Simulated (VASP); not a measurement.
# Electron bands of Mg₂Ge

Mg₂Ge (space group Fm3̄m, No. 225), a = 6.369 Å. The bands below were calculated in VASP with the r²SCAN functional (a plane-wave cutoff of 360 eV and 6 × 6 × 6 k-points). Dots are the computed points. Zero is the top of the valence band.

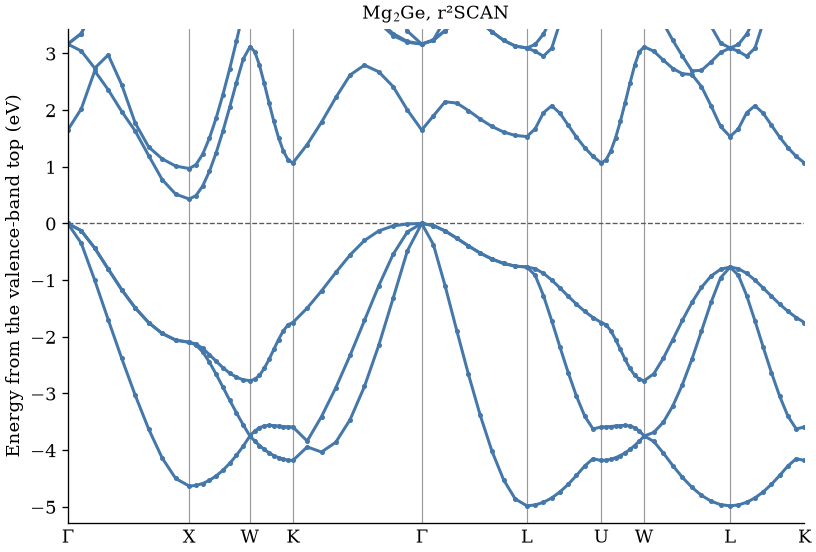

**Where on the path is the highest filled state?** At Γ.

**Where is the bottom of the conduction band?** At X.

**Is the gap on this path direct, and how large is it?** Indirect, 0.43 eV; the smallest vertical gap is 1.65 eV.

Spin–orbit coupling isn't included.

Measured cost: 36 s on 4 MPI ranks of Intel Xeon Platinum 8559C (Emerald Rapids), shared host (VASP, SCF and bands, r2SCAN, Mg2Ge, 3 atoms, k-mesh 6×6×6, cutoff 360 eV).
